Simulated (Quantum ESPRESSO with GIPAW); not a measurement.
# Polymorphs of SiO2 and their 29Si parameters

All values are calculated: GIPAW with PBEsol, plane-wave PAW files from pslibrary 1.0.0 recipes, without spin-orbit coupling (Quantum ESPRESSO with GIPAW, a patched development version). Shifts follow from reference lines fitted to measured solids with this functional and these files. 29Si: δ = (321.8 − σ) / 0.962, zero at TMS, fitted to 5 measured values, from Li2Si2O5, LiAlSi2O6 and SiO2, with a scatter of 0.81 ppm r.m.s., on σ without the shape term. Kinds of site that fitted badly were split off after the misses were seen, so the scatter is that of the points kept. Spans are on the shift scale, from tensors without the shape term.

Some cells are computed entries of the Materials Project and may be hypothetical forms.

4 structures of SiO2 from crystal databases, some of which may be hypothetical or stable only far from ambient conditions:

| form | space group | atoms in the primitive cell | its edges (Å) | geometry | Si sites |
| --- | --- | --- | --- | --- | --- |
| A | P-4n2 | 24 | 6.86, 6.86, 7.03 | atoms relaxed | SiO4, Q4 (8 atoms) |
| B | P6_322 | 12 | 5.07, 5.07, 8.56 | atoms relaxed | SiO4, Q4 (4 atoms) |
| C | Cmce | 24 | 6.83, 6.83, 8.99 | atoms relaxed | SiO4, Q4 (8 atoms) |
| D | R-3 | 18 | 7.59, 7.59, 7.59 | atoms relaxed | SiO4, Q4 (6 atoms) |

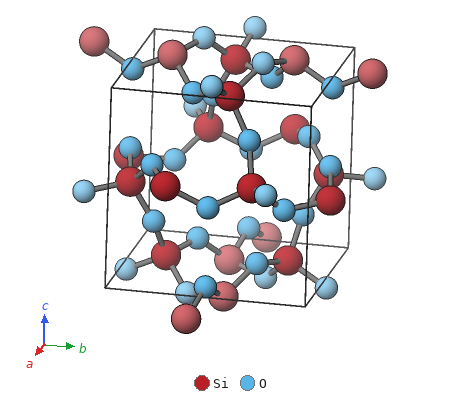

Form A (silicon red, oxygen blue). Some periodic images of atoms are drawn too.

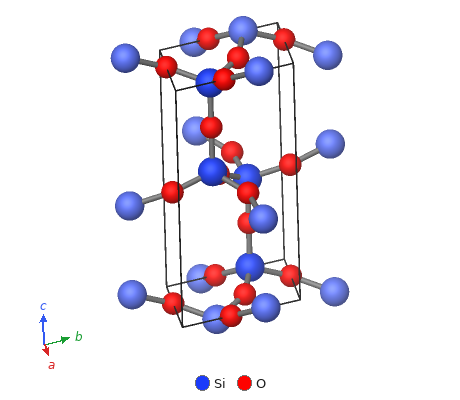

Form B (silicon blue, oxygen red). Some periodic images of atoms are drawn too.

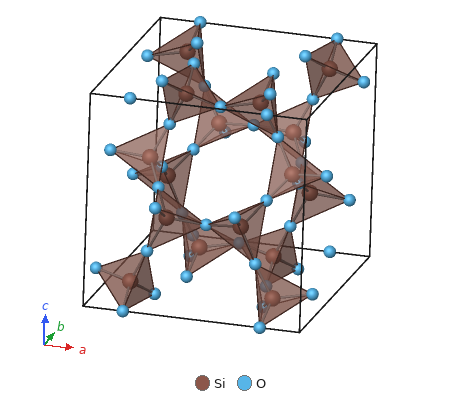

Form C (silicon brown, oxygen blue). Bonds to atoms that aren't drawn are left out. Some periodic images of atoms are drawn too.

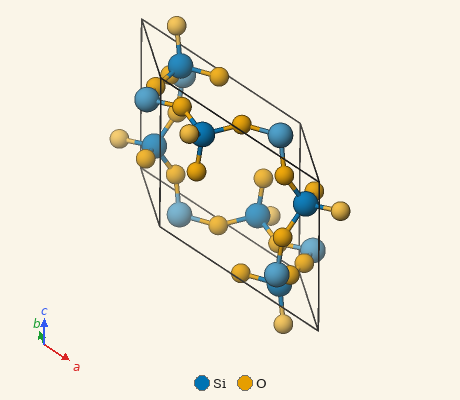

Form D (silicon blue, oxygen orange). Some periodic images of atoms are drawn too.

One of them gives these 29Si lines:

| δ_iso (ppm) | relative area | span (ppm) |
| --- | --- | --- |
| -122.2 | 1 | 1.4 |

Simulated spectrum, 29Si MAS at 10 kHz, 11.7 T (99.0 MHz), lines broadened by 0.8 ppm; rigid lattice, with dipolar and J couplings left out: a single narrow line at -122.2 ppm.

Q: Which of the structures gives this set of lines?

Form B (P6_322). The calculated lines of all forms:

| form | δ_iso (ppm) | relative area | span (ppm) |
| --- | --- | --- | --- |
| A | -103.2 | 1 | 26.1 |
| B | -122.2 | 1 | 1.4 |
| C | -130.0 | 1 | 7.0 |
| D | -115.0 | 1 | 13.2 |

What tells it apart: from A, the position, 19.0 ppm apart in the mean, several times the scatter of the reference line; from C, the position, 7.9 ppm apart in the mean, several times the scatter of the reference line; from D, the position, 7.1 ppm apart in the mean, several times the scatter of the reference line.

Measured cost of this study's runs, whether or not they are used above (PBEsol, SiO2, cutoff 55 Ry), on shared hosts:

| program | run | atoms | k-mesh | hardware | wall time |
| --- | --- | --- | --- | --- | --- |
| Quantum ESPRESSO | SCF | 18 | 3×3×3 | 4 MPI ranks of Arm Neoverse V1 | 4.7 min |
| Quantum ESPRESSO's gipaw.x | NMR shieldings | 18 | 3×3×3 | 4 MPI ranks of Arm Neoverse V1 | 20 min |
| Quantum ESPRESSO's pw.x | SCF | 24 | 2×2×2 | 8 MPI ranks of Arm Neoverse V1 | 1.9 min |
| Quantum ESPRESSO's gipaw.x | NMR shieldings | 24 | 2×2×2 | 8 MPI ranks of Arm Neoverse V1 | 16 min |
| Quantum ESPRESSO's pw.x | SCF | 12 | 4×4×2 | 4 MPI ranks of Arm Neoverse V1 | 88 s |
| Quantum ESPRESSO's gipaw.x | NMR shieldings | 12 | 4×4×2 | 4 MPI ranks of Arm Neoverse V1 | 5.8 min |
| Quantum ESPRESSO's pw.x | SCF | 24 | 2×2×2 | 4 MPI ranks of Arm Neoverse V1 | 2.1 min |
| Quantum ESPRESSO's gipaw.x | NMR shieldings | 24 | 2×2×2 | 4 MPI ranks of Arm Neoverse V1 | 4.3 min |

Each time is that of one step. Some steps read the files of earlier runs, which need not all be listed here.

[Hosts, paths, dates, database ids (printed as entryN), source tags and the programs' standing remarks are cut or masked in the printed files.]

[This study's Quantum ESPRESSO runs used a patched development version (8.0dev).]
